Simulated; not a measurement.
**CH9GaSSi2: a spread of methods and bases**

Aim: run CH9GaSSi2 under a spread of inputs, and see what each costs and gives.

Method: the settings change from run to run; program: unnamed code, Gaussian basis.

**1. The molecule**

The structure was relaxed beforehand with PBE0-D4 in a triple-zeta def2 set.

14 atoms, charge 0, spin multiplicity 1.

Atoms are counted from 1 here; the program's logs count them from 0.

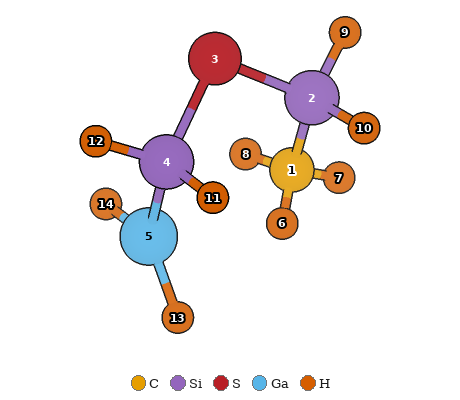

The geometry (carbon amber, silicon purple, sulfur red, gallium blue, hydrogen orange); atoms are numbered from 1 in the order of the file.

As a file:

```
C    -0.3126    1.5381    0.2011
Si   -0.9496    0.3853    1.5370
S    -1.3620   -1.5680    0.7877
Si    0.5017   -1.9575   -0.2238
Ga    0.9004   -0.2442   -1.8813
H     0.7515    1.3645   -0.0071
H    -0.3793    2.5796    0.5286
H    -0.9073    1.4474   -0.7129
H    -2.2430    0.8820    2.0694
H     0.0467    0.3336    2.6393
H     1.5941   -2.0757    0.7838
H     0.3090   -3.2998   -0.8387
H     2.2602    0.5458   -1.9354
H    -0.2097    0.0689   -2.9479
```

**2. HSE06/def2-mTZVPP**

Options: a grid of angular degree 47, finite nuclei, high accuracy.

The input, in.yaml:

```yaml
crystal:
  periodic: [false, false, false]
  atoms:
    - {symbol: C, position_ang: [-0.312559, 1.538114, 0.201139]}
    - {symbol: Si, position_ang: [-0.949578, 0.385321, 1.537019]}
    - {symbol: S, position_ang: [-1.362047, -1.568025, 0.787740]}
    - {symbol: Si, position_ang: [0.501675, -1.957539, -0.223800]}
    - {symbol: Ga, position_ang: [0.900388, -0.244247, -1.881254]}
    - {symbol: H, position_ang: [0.751540, 1.364530, -0.007082]}
    - {symbol: H, position_ang: [-0.379347, 2.579644, 0.528645]}
    - {symbol: H, position_ang: [-0.907326, 1.447388, -0.712901]}
    - {symbol: H, position_ang: [-2.243017, 0.881993, 2.069405]}
    - {symbol: H, position_ang: [0.046672, 0.333576, 2.639256]}
    - {symbol: H, position_ang: [1.594083, -2.075705, 0.783818]}
    - {symbol: H, position_ang: [0.309024, -3.299789, -0.838694]}
    - {symbol: H, position_ang: [2.260241, 0.545820, -1.935436]}
    - {symbol: H, position_ang: [-0.209749, 0.068930, -2.947865]}
basis:
  gaussian: {orbitals: def2-mTZVPP, final_grid: {core_spheres: 20, valence_spheres: 16, degree: 47}, nuclear_model: gaussian}
hamiltonian: {xc: {name: HSE06}}
accuracy: high
output: {forces: true}
```

The run is started by

```sh
$ dft run in.yaml --threads 2 --pin off --events-out ev --progress --plain --max-ram 32768MiB --backend cpu
```

Log, shortened:

```text
Functional definition: HSE06
  name "HSE06"
  cite "Heyd, Scuseria & Ernzerhof, J. Chem. Phys. 118, 8207 (2003) doi:10.1063/1.1564060"
  cite "Krukau, Vydrov, Izmaylov & Scuseria, J. Chem. Phys. 125, 224106 (2006) doi:10.1063/1.2404663"
  cite "Heyd & Scuseria, J. Chem. Phys. 120, 7274 (2004) doi:10.1063/1.1668634"
  cite "Ernzerhof & Perdew, J. Chem. Phys. 109, 3313 (1998) doi:10.1063/1.476928"
  cite "Perdew, Burke & Ernzerhof, Phys. Rev. Lett. 77, 3865 (1996) doi:10.1103/PhysRevLett.77.3865"
  parent pbe
[...]
  # The whole range is PBE's own exchange, as in plane waves. The composition of these papers is wPBEh.
[...]
3814 factors; integrals over basis functions are off by at most 2.9e-8 eV
140 factors; integrals over basis functions are off by at most 2.1e-9 eV
[...]
mean field -80134.82939884 eV, -2944.9006630690 hartree, gradient 2.8e-8 eV, S^2 0.000000; 0 other end points of the search recorded, 0 dependent functions left out
[...]
reference -80134.82940414 eV, -2944.9006632637 hartree; 45, 45 occupied and 136, 136 virtual orbitals, 3814 factors
Total energy: -80134.82940414 eV, -2944.9006632637 hartree
Atom 0 at    -0.312559     1.538114     0.201139 Å, force     0.020187     0.046810    -0.025068 eV/Å
Atom 1 at    -0.949578     0.385321     1.537019 Å, force    -0.005298     0.117426     0.160539 eV/Å
Atom 2 at    -1.362047    -1.568025     0.787740 Å, force    -0.188339    -0.141690     0.028554 eV/Å
Atom 3 at     0.501675    -1.957539    -0.223800 Å, force     0.170745    -0.076432    -0.065293 eV/Å
Atom 4 at     0.900388    -0.244247    -1.881254 Å, force     0.016831     0.013109    -0.068769 eV/Å
Atom 5 at     0.751540     1.364530    -0.007082 Å, force     0.030454     0.014889    -0.002131 eV/Å
Atom 6 at    -0.379347     2.579644     0.528645 Å, force    -0.002738     0.035349     0.000408 eV/Å
Atom 7 at    -0.907326     1.447388    -0.712901 Å, force    -0.025024     0.009350    -0.026496 eV/Å
Atom 8 at    -2.243017     0.881993     2.069405 Å, force     0.001684    -0.004352     0.000770 eV/Å
Atom 9 at     0.046672     0.333576     2.639256 Å, force    -0.012382    -0.001943    -0.002450 eV/Å
Atom 10 at     1.594083    -2.075705     0.783818 Å, force    -0.013581    -0.014368    -0.002606 eV/Å
Atom 11 at     0.309024    -3.299789    -0.838694 Å, force    -0.001013     0.001270     0.009695 eV/Å
Atom 12 at     2.260241     0.545820    -1.935436 Å, force    -0.009719    -0.003061    -0.009135 eV/Å
Atom 13 at    -0.209749     0.068930    -2.947865 Å, force     0.018192     0.003644     0.001979 eV/Å
Dipole moment:     0.173055     0.288550    -0.055051 e Å
```

It took 20 s on 2 threads of AMD EPYC 7R13, shared host; peak memory 1.2 GiB.

Largest force 0.237 eV/Å, dipole 1.64 D.

**3. rPW86-PBE/cc-pVDZ**

Options: atoms shaken by 0.08 Å, density fitting with cc-pVTZ-jkfit, relativity set to none.

The input, in.yaml:

```yaml
crystal:
  periodic: [false, false, false]
  atoms:
    - {symbol: C, position_ang: [-0.286426, 1.556845, 0.028247]}
    - {symbol: Si, position_ang: [-0.893286, 0.397308, 1.452924]}
    - {symbol: S, position_ang: [-1.368147, -1.683177, 0.863489]}
    - {symbol: Si, position_ang: [0.450852, -1.964632, -0.223169]}
    - {symbol: Ga, position_ang: [0.839037, -0.186870, -1.882285]}
    - {symbol: H, position_ang: [0.642875, 1.425375, 0.076766]}
    - {symbol: H, position_ang: [-0.380598, 2.724873, 0.558814]}
    - {symbol: H, position_ang: [-0.918737, 1.325699, -0.714830]}
    - {symbol: H, position_ang: [-2.276838, 0.884688, 2.018744]}
    - {symbol: H, position_ang: [0.074903, 0.259837, 2.540726]}
    - {symbol: H, position_ang: [1.503102, -2.022617, 0.778536]}
    - {symbol: H, position_ang: [0.445617, -3.409687, -0.770482]}
    - {symbol: H, position_ang: [2.201055, 0.622606, -1.902395]}
    - {symbol: H, position_ang: [-0.199291, 0.044525, -2.787592]}
basis:
  gaussian: {orbitals: cc-pVDZ, fitting: {mean_field: cc-pVTZ-jkfit}}
hamiltonian: {xc: {name: rPW86-PBE}, pseudopotentials: {relativity: none}}
output: {forces: true}
```

Same command.

Log, shortened:

```text
Functional definition: rPW86-PBE
  name "rPW86-PBE"
  cite "Murray, Lee & Langreth, J. Chem. Theory Comput. 5, 2754 (2009) doi:10.1021/ct900365q"
  cite "Perdew, Burke & Ernzerhof, Phys. Rev. Lett. 77, 3865 (1996) doi:10.1103/PhysRevLett.77.3865"
  parent pbe
[...]
919 factors; integrals over basis functions are off by at most 4.4e-2 eV
[...]
mean field -80200.95228002 eV, -2947.3306341326 hartree, gradient 6.0e-5 eV, S^2 0.000000; 0 other end points of the search recorded, 0 dependent functions left out
[...]
reference -80200.95241793 eV, -2947.3306392008 hartree; 45, 45 occupied and 95, 95 virtual orbitals, 919 factors
Total energy: -80200.95241793 eV, -2947.3306392008 hartree
Atom 0 at    -0.286426     1.556845     0.028247 Å, force    -6.171314     4.348734     6.232292 eV/Å
Atom 1 at    -0.893286     0.397308     1.452924 Å, force    -1.959457    -0.055218     0.261367 eV/Å
[...]
Atom 4 at     0.839037    -0.186870    -1.882285 Å, force     2.574089    -0.827469     2.228823 eV/Å
Atom 5 at     0.642875     1.425375     0.076766 Å, force     8.689561    -1.287196    -0.720985 eV/Å
Atom 6 at    -0.380598     2.724873     0.558814 Å, force    -0.184225    -2.903900    -1.821208 eV/Å
Atom 7 at    -0.918737     1.325699    -0.714830 Å, force    -2.240968    -0.279825    -3.698983 eV/Å
Atom 8 at    -2.276838     0.884688     2.018744 Å, force     0.895183    -0.181688    -0.292300 eV/Å
Atom 9 at     0.074903     0.259837     2.540726 Å, force     0.614219     0.233014     0.520633 eV/Å
Atom 10 at     1.503102    -2.022617     0.778536 Å, force     0.902443     0.059389     0.711855 eV/Å
Atom 11 at     0.445617    -3.409687    -0.770482 Å, force    -0.166744     0.504953    -0.003512 eV/Å
Atom 12 at     2.201055     0.622606    -1.902395 Å, force     0.027725    -0.030527    -0.020885 eV/Å
Atom 13 at    -0.199291     0.044525    -2.787592 Å, force    -2.627151     0.690419    -2.452140 eV/Å
Dipole moment:     0.134064     0.432902    -0.100904 e Å
```

Run time: 6.5 s. Hardware: 2 threads of AMD EPYC 7R13, shared host.

Largest force 9.790 eV/Å, dipole 2.23 D.

**4. B2GP-PLYP/6-31G***

This run has charge +1, multiplicity 2, atoms shaken by 0.15 Å, a point charge of 0.50 e beside it, high accuracy.

The input, in.yaml:

```yaml
crystal:
  periodic: [false, false, false]
  atoms:
    - {symbol: C, position_ang: [-0.101917, 1.503181, 0.219699]}
    - {symbol: Si, position_ang: [-1.068335, 0.376579, 1.546340]}
    - {symbol: S, position_ang: [-1.527682, -1.577026, 0.935747]}
    - {symbol: Si, position_ang: [0.454413, -1.771622, -0.072528]}
    - {symbol: Ga, position_ang: [0.880156, -0.241854, -1.919477]}
    - {symbol: H, position_ang: [0.795411, 1.232875, -0.290812]}
    - {symbol: H, position_ang: [-0.207876, 2.417111, 0.679363]}
    - {symbol: H, position_ang: [-1.113651, 1.405927, -0.730076]}
    - {symbol: H, position_ang: [-2.283311, 0.904918, 2.041886]}
    - {symbol: H, position_ang: [0.333796, 0.249069, 2.649167]}
    - {symbol: H, position_ang: [1.542110, -1.974814, 1.000563]}
    - {symbol: H, position_ang: [0.382959, -3.313441, -0.995360]}
    - {symbol: H, position_ang: [2.169167, 0.772435, -1.985913]}
    - {symbol: H, position_ang: [-0.313065, -0.188229, -2.656405]}
basis:
  gaussian: {orbitals: "6-31G*", point_charges: [{charge: 0.50, position_ang: [6.420, 0.406, 0.063]}]}
total_charge: 1
magnetization: {spin_polarized: true, initial_magnetization: 1}
hamiltonian: {xc: {name: B2GP-PLYP}}
accuracy: high
output: {forces: true}
```

Same command.

Log, shortened:

```text
Functional definition: B2GP-PLYP
  name "B2GP-PLYP"
  cite "Karton, Tarnopolsky, Lamère, Schatz & Martin, J. Phys. Chem. A 112, 12868 (2008) doi:10.1021/jp801805p"
  cite "Becke, Phys. Rev. A 38, 3098 (1988) doi:10.1103/PhysRevA.38.3098"
  cite "Lee, Yang & Parr, Phys. Rev. B 37, 785 (1988) doi:10.1103/PhysRevB.37.785"
[...]
2817 factors; integrals over basis functions are off by at most 1.4e-8 eV
[...]
mean field -80092.80548508 eV, -2943.3563127232 hartree, gradient 8.7e-8 eV, S^2 0.768277; 3 other end points of the search recorded, 0 dependent functions left out
25 core orbitals not correlated: weight in the atoms' cores, before any rotation towards them, 1.000 or more for the frozen orbitals, at most 0.000 for the correlated occupied ones
reference -80092.80551068 eV, -2943.3563136641 hartree; 20, 19 occupied and 80, 81 virtual orbitals, 2817 factors
[...]
Atom 4 at     0.880156    -0.241854    -1.919477 Å, force     2.788181     1.152973     1.120883 eV/Å
Atom 5 at     0.795411     1.232875    -0.290812 Å, force     0.830570     0.198210     0.615577 eV/Å
Atom 6 at    -0.207876     2.417111     0.679363 Å, force     0.358843     2.693887     0.442026 eV/Å
Atom 7 at    -1.113651     1.405927    -0.730076 Å, force     3.214632     0.918734     2.588111 eV/Å
Atom 8 at    -2.283311     0.904918     2.041886 Å, force    -0.883458     0.702018     0.463191 eV/Å
Atom 9 at     0.333796     0.249069     2.649167 Å, force    -2.496367    -0.114827    -1.243180 eV/Å
Atom 10 at     1.542110    -1.974814     1.000563 Å, force    -0.908138     0.349257    -0.493537 eV/Å
Atom 11 at     0.382959    -3.313441    -0.995360 Å, force    -0.010828     2.528841     1.716704 eV/Å
Atom 12 at     2.169167     0.772435    -1.985913 Å, force    -0.588201    -1.043927     0.062125 eV/Å
Atom 13 at    -0.313065    -0.188229    -2.656405 Å, force    -2.548762    -0.000417    -2.005158 eV/Å
Dipole moment:    -0.345083     0.155827     0.401964 e Å
```

Run time: 78 s. Hardware: 2 threads of AMD EPYC 7R13, shared host; peak memory 1.1 GiB.

Largest force 7.791 eV/Å, ⟨S²⟩ 0.768.

(Part 1 of 2 ends here.)
